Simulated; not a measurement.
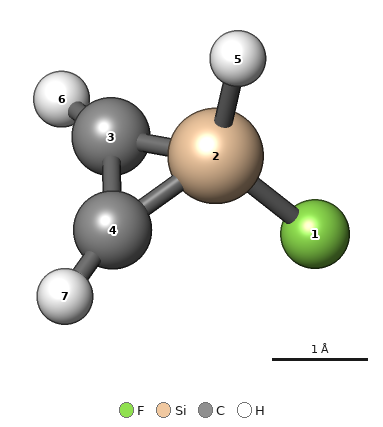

**Figure 1.** The starting structure (ball-and-stick view, seen at a tilt; atoms are numbered from 1 in the order of the input). Bond lengths as drawn: C–C 1.45 Å, C–H 0.98 Å, C–Si 1.37 Å, F–Si 1.54 Å and H–Si 1.41 Å.

# C2H3FSi: geometry relaxation

- system: C2H3FSi
- method: RKS PBE-D4/def2-SVP

Figures and captions count atoms from 1; the log counts them from 0 in places.

### The input
```yaml
crystal:
  periodic: [false, false, false]
  atoms:
    - {symbol: F, position_ang: [-1.434206, -1.123109, 0.377757]}
    - {symbol: Si, position_ang: [-0.522307, -0.115225, -0.340291]}
    - {symbol: C, position_ang: [0.108161, 0.678782, 0.576490]}
    - {symbol: C, position_ang: [0.788530, -0.416684, -0.096852]}
    - {symbol: H, position_ang: [-0.744896, 0.508891, -1.580323]}
    - {symbol: H, position_ang: [0.182852, 1.392186, 1.243673]}
    - {symbol: H, position_ang: [1.621867, -0.924841, -0.180453]}
basis:
  gaussian: {orbitals: def2-SVP}
hamiltonian: {xc: pbe, dispersion: d4}
relax: {f_tol: 0.03, max_steps: 250}
```

Machine: 2 threads of Arm Neoverse V2, 23 GiB of memory available, shared host.

Launched with:
```bash
dft run in.yaml --threads 2 --pin off --events-out ev --progress --plain --max-ram 4352MiB
```

### Output
```
Functional definition: PBE
  name "PBE"
  cite "Perdew, Burke & Ernzerhof, Phys. Rev. Lett. 77, 3865 (1996) doi:10.1103/PhysRevLett.77.3865"
  parent pbe
  parameter kappa = 0.804
  parameter beta = 0.06672455060314922
  exchange = pbe_x(kappa = kappa, mu = beta*pi^2/3)
  correlation = pbe_c(beta = beta)
834 factors; their error is unknown
mean field evaluation 1: about -12680.1443 eV, gradient 6.3e1 eV
mean field evaluation 2: about -12671.5714 eV, gradient 8.5e1 eV
mean field evaluation 4: about -12689.9483 eV, gradient 2.5e0 eV
mean field evaluation 8: about -12689.9671 eV, gradient 1.0e-1 eV
mean field evaluation 16: about -12689.9108 eV, gradient 4.6e-5 eV
mean field -12689.91079963 eV, -466.3456203561 hartree, gradient 4.6e-5 eV, S^2 0.000000; 0 other end points of the search recorded, 0 dependent functions left out
the calculation of the forces begins
reference -12689.91082824 eV, -466.3456214073 hartree; 19, 19 occupied and 56, 56 virtual orbitals, 834 factors
relax step   1: F+E_penalty+E_count = -12690.04535876 eV  Δ(F+E_penalty+E_count) = +0.000e0 eV  max|allowed force component| = 3.709e1 eV/Å  Δτ_max = 0.0000 Å  (25 SCF iters, accepted)
these checks for a lower state are left out or cut short: starts, cluster_reference, orbital_swaps, neighbouring_geometries, increment
834 factors; their error is unknown
mean field -12697.19149550 eV, -466.6131809942 hartree, gradient 5.1e-6 eV, S^2 0.000000; 0 other end points of the search recorded, 0 dependent functions left out
the calculation of the forces begins
reference -12697.19152457 eV, -466.6131820625 hartree; 19, 19 occupied and 56, 56 virtual orbitals, 834 factors
relax step   2: F+E_penalty+E_count = -12697.32347938 eV  Δ(F+E_penalty+E_count) = -7.278e0 eV  max|allowed force component| = 1.612e1 eV/Å  Δτ_max = 0.1951 Å  (34 SCF iters, accepted)
these checks for a lower state are left out or cut short: starts, cluster_reference, orbital_swaps, neighbouring_geometries, increment
834 factors; their error is unknown
mean field evaluation 32: about -12700.3921 eV, gradient 8.9e-6 eV
mean field -12700.39214080 eV, -466.7308025393 hartree, gradient 8.9e-6 eV, S^2 0.000000; 0 other end points of the search recorded, 0 dependent functions left out
the calculation of the forces begins
reference -12700.39216987 eV, -466.7308036077 hartree; 19, 19 occupied and 56, 56 virtual orbitals, 834 factors
relax step   3: F+E_penalty+E_count = -12700.52118400 eV  Δ(F+E_penalty+E_count) = -3.198e0 eV  max|allowed force component| = 4.738e0 eV/Å  Δτ_max = 0.1950 Å  (35 SCF iters, accepted)
these checks for a lower state are left out or cut short: starts, cluster_reference, orbital_swaps, neighbouring_geometries, increment
834 factors; their error is unknown
mean field -12701.09135861 eV, -466.7564983201 hartree, gradient 1.4e-5 eV, S^2 0.000000; 0 other end points of the search recorded, 0 dependent functions left out
the calculation of the forces begins
reference -12701.09138774 eV, -466.7564993905 hartree; 19, 19 occupied and 56, 56 virtual orbitals, 834 factors
relax step   4: F+E_penalty+E_count = -12701.21775290 eV  Δ(F+E_penalty+E_count) = -6.966e-1 eV  max|allowed force component| = 1.248e0 eV/Å  Δτ_max = 0.1893 Å  (35 SCF iters, accepted)
these checks for a lower state are left out or cut short: starts, cluster_reference, orbital_swaps, neighbouring_geometries, increment
834 factors; their error is unknown
mean field -12701.12151935 eV, -466.7576067068 hartree, gradient 1.3e-5 eV, S^2 0.000000; 0 other end points of the search recorded, 0 dependent functions left out
the calculation of the forces begins
reference -12701.12154886 eV, -466.7576077910 hartree; 19, 19 occupied and 56, 56 virtual orbitals, 834 factors
relax step   5: F+E_penalty+E_count = -12701.24746300 eV  Δ(F+E_penalty+E_count) = -2.971e-2 eV  max|allowed force component| = 8.091e-1 eV/Å  Δτ_max = 0.0601 Å  (29 SCF iters, accepted)
these checks for a lower state are left out or cut short: starts, cluster_reference, orbital_swaps, neighbouring_geometries, increment
834 factors; their error is unknown
mean field -12701.13454576 eV, -466.7580854187 hartree, gradient 1.2e-5 eV, S^2 0.000000; 0 other end points of the search recorded, 0 dependent functions left out
the calculation of the forces begins
reference -12701.13457531 eV, -466.7580865044 hartree; 19, 19 occupied and 56, 56 virtual orbitals, 834 factors
relax step   6: F+E_penalty+E_count = -12701.26017870 eV  Δ(F+E_penalty+E_count) = -1.272e-2 eV  max|allowed force component| = 2.693e-1 eV/Å  Δτ_max = 0.0356 Å  (28 SCF iters, accepted)
these checks for a lower state are left out or cut short: starts, cluster_reference, orbital_swaps, neighbouring_geometries, increment
834 factors; their error is unknown
mean field -12701.13704114 eV, -466.7581771221 hartree, gradient 1.3e-5 eV, S^2 0.000000; 0 other end points of the search recorded, 0 dependent functions left out
the calculation of the forces begins
reference -12701.13707062 eV, -466.7581782052 hartree; 19, 19 occupied and 56, 56 virtual orbitals, 834 factors
relax step   7: F+E_penalty+E_count = -12701.26275180 eV  Δ(F+E_penalty+E_count) = -2.573e-3 eV  max|allowed force component| = 2.451e-2 eV/Å  Δτ_max = 0.0195 Å  (29 SCF iters, accepted)
834 factors; their error is unknown
mean field evaluation 64: about -12701.1370 eV, gradient 1.4e-5 eV
```

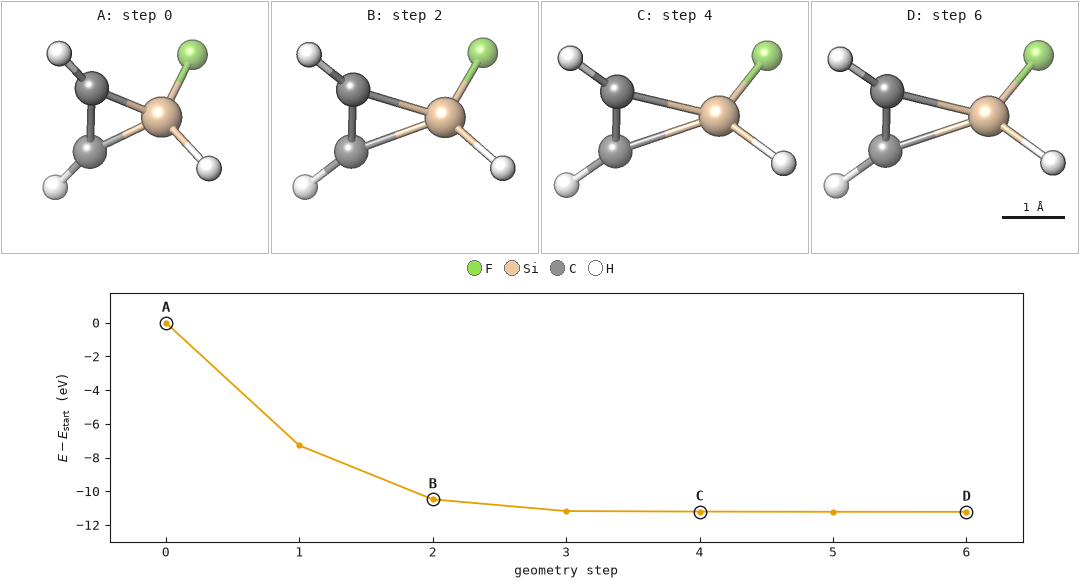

**Figure 2.** Frames of the relaxation (ball-and-stick view, seen at a tilt) above the curves, on which the letters mark them (the first geometry is step 0 here and step 1 in the log).

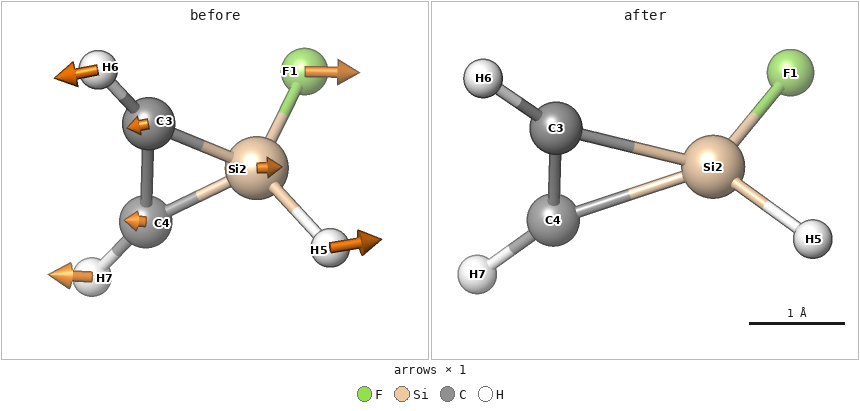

**Figure 3.** Before (left) and after (right) the relaxation, at one scale (ball-and-stick view, seen at a tilt). The orange arrows give the displacements, at true length. The largest move after the best rigid fit is that of F1, 0.59 Å. By element the largest moves are F 0.59 Å, H 0.57 Å, Si 0.28 Å, C 0.24 Å. Distances before and after: Si2–C3 1.367 → 1.809 Å, C3–H6 0.980 → 1.103 Å, F1–Si2 1.537 → 1.640 Å, C3–C4 1.455 → 1.363 Å. Among the angles that change: F1–Si2–H5 127.5° → 105.4°, C3–Si2–C4 64.3° → 44.3°, C3–Si2–H5 114.0° → 126.4°. After 6 geometry steps the energy has fallen by 11.217 eV. Largest force component: 37 eV/Å at the start, 0.025 eV/Å at the end. (Atoms are counted from 1 in the order of the input.)

```
mean field -12701.13704114 eV, -466.7581771221 hartree, gradient 1.4e-5 eV, S^2 0.000000; 1 other end points of the search recorded, 0 dependent functions left out
the calculation of the forces begins
reference -12701.13707062 eV, -466.7581782052 hartree; 19, 19 occupied and 56, 56 virtual orbitals, 834 factors
Total energy: -12701.26278127 eV, -466.7627979867 hartree
Atom 0 at    -1.915141    -1.211590     0.036106 Å, force    -0.017551    -0.014941     0.006297 eV/Å
Atom 1 at    -0.755991    -0.173672    -0.481358 Å, force     0.009852    -0.007056     0.021869 eV/Å
Atom 2 at     0.331046     0.696942     0.672545 Å, force     0.018145    -0.004733    -0.015379 eV/Å
Atom 3 at     0.968306    -0.329082     0.041843 Å, force     0.000587     0.024515     0.002293 eV/Å
Atom 4 at    -1.237271     0.334914    -1.795081 Å, force     0.003517     0.011998    -0.015946 eV/Å
Atom 5 at     0.624089     1.436704     1.436409 Å, force    -0.008967    -0.001952     0.002077 eV/Å
Atom 6 at     1.984964    -0.754215     0.089538 Å, force    -0.005582    -0.007831    -0.001212 eV/Å
Dipole moment:     0.260821     0.182543    -0.033461 e Å
```

### Trajectory as extended XYZ (Å, eV, eV/Å), 7 frames, from step=1 to step=7
```
7
Properties=species:S:1:pos:R:3:forces:R:3 step=1 energy=-12690.04536
F    -1.4342   -1.1231    0.3778   -4.4080  -3.4374   1.1381
Si   -0.5223   -0.1152   -0.3403  -37.0882  -8.0711 -24.3444
C     0.1082    0.6788    0.5765   15.4148   9.3935  13.3364
C     0.7885   -0.4167   -0.0969   21.0615   0.3018   7.7473
H    -0.7449    0.5089   -1.5803   -1.8168   0.2739  -2.2816
H     0.1829    1.3922    1.2437    1.5569   3.7670   4.0445
H     1.6219   -0.9248   -0.1805    5.2799  -2.2277   0.3597
7
Properties=species:S:1:pos:R:3:forces:R:3 step=2 energy=-12697.32348
F    -1.5669   -1.1694    0.3189   -2.5382  -1.6561   0.1298
Si   -0.6095   -0.1332   -0.3992  -16.1181  -3.2267 -11.0367
C     0.1532    0.7016    0.6129    8.4183   2.9090   5.4121
C     0.8457   -0.4134   -0.0724    9.1277   1.7669   4.7098
H    -0.8979    0.4870   -1.6993   -1.1348  -0.2947  -0.6675
H     0.2991    1.4529    1.3505    0.8535   0.6840   0.9927
H     1.7763   -0.9255   -0.1114    1.3916  -0.1824   0.4600
7
Properties=species:S:1:pos:R:3:forces:R:3 step=3 energy=-12700.52118
F    -1.7234   -1.2099    0.2268   -0.8868  -0.2407  -0.5042
Si   -0.6991   -0.1474   -0.4667   -4.7385  -1.1254  -2.9572
C     0.2364    0.6989    0.6373    3.3483   0.0054   1.1089
C     0.9012   -0.3714   -0.0207    2.3674   1.5847   2.0796
H    -1.0648    0.4373   -1.7872   -0.5961  -0.3364  -0.0553
H     0.4629    1.4426    1.4098    0.2980  -0.0166   0.1195
H     1.8868   -0.8501    0.0006    0.2077   0.1289   0.2087
7
Properties=species:S:1:pos:R:3:forces:R:3 step=4 energy=-12701.21775
F    -1.8640   -1.2194    0.1004    0.0978   0.3118  -0.4083
Si   -0.7507   -0.1549   -0.5065   -0.7413  -0.4680   0.0123
C     0.3210    0.6855    0.6568   -0.1485   1.2480   0.8770
C     0.9478   -0.3236    0.0365    1.1752  -0.8832  -0.4330
H    -1.2283    0.3612   -1.8286   -0.0458  -0.1279   0.1617
H     0.6090    1.4175    1.4418   -0.0878  -0.1705  -0.1848
H     1.9652   -0.7662    0.0996   -0.2495   0.0898  -0.0249
7
Properties=species:S:1:pos:R:3:forces:R:3 step=5 energy=-12701.24746
F    -1.8909   -1.2044    0.0488   -0.6055  -0.5181   0.2310
Si   -0.7637   -0.1776   -0.4827    0.8091   0.6806  -0.2895
C     0.3343    0.7062    0.6647   -0.0362  -0.2884  -0.1914
C     0.9732   -0.3225    0.0323   -0.3060   0.1469   0.0756
H    -1.2444    0.3386   -1.8083    0.0413  -0.0889   0.1864
H     0.6132    1.4286    1.4480    0.0352   0.0558   0.0072
H     1.9782   -0.7689    0.0972    0.0621   0.0120  -0.0193
7
Properties=species:S:1:pos:R:3:forces:R:3 step=6 energy=-12701.26018
F    -1.9186   -1.2081    0.0267    0.0872   0.0264   0.0452
Si   -0.7491   -0.1706   -0.4793   -0.2693  -0.0565  -0.1804
C     0.3361    0.7023    0.6689    0.0356   0.0308   0.0778
C     0.9734   -0.3237    0.0382    0.0752  -0.0334   0.0384
H    -1.2542    0.3252   -1.7962    0.0986   0.0188   0.0690
H     0.6260    1.4326    1.4440   -0.0079  -0.0024  -0.0307
H     1.9864   -0.7577    0.0976   -0.0194   0.0162  -0.0194
7
Properties=species:S:1:pos:R:3:forces:R:3 step=7 energy=-12701.26275
F    -1.9151   -1.2116    0.0361   -0.0176  -0.0149   0.0063
Si   -0.7560   -0.1737   -0.4814    0.0099  -0.0071   0.0219
C     0.3310    0.6969    0.6725    0.0181  -0.0047  -0.0154
C     0.9683   -0.3291    0.0418    0.0006   0.0245   0.0023
H    -1.2373    0.3349   -1.7951    0.0035   0.0120  -0.0159
H     0.6241    1.4367    1.4364   -0.0090  -0.0020   0.0021
H     1.9850   -0.7542    0.0895   -0.0056  -0.0078  -0.0012
```

### Key numbers

```json
{"quantity": "outcome", "value": "converged"}
{"quantity": "total energy", "value": "−12701.2628 eV"}
{"quantity": "mean-field energy", "value": "−12701.1371 eV"}
{"quantity": "dispersion energy", "value": "−0.1257 eV"}
{"quantity": "SCF solution under orbital rotations", "value": "stable"}
{"quantity": "largest force (length of the vector) at the end", "value": "0.025 eV/Å"}
{"quantity": "dipole moment", "value": "1.54 D"}
{"quantity": "wall time", "value": "7 s (CPU time 13 s)"}
{"quantity": "peak memory", "value": "0.13 GiB"}
```
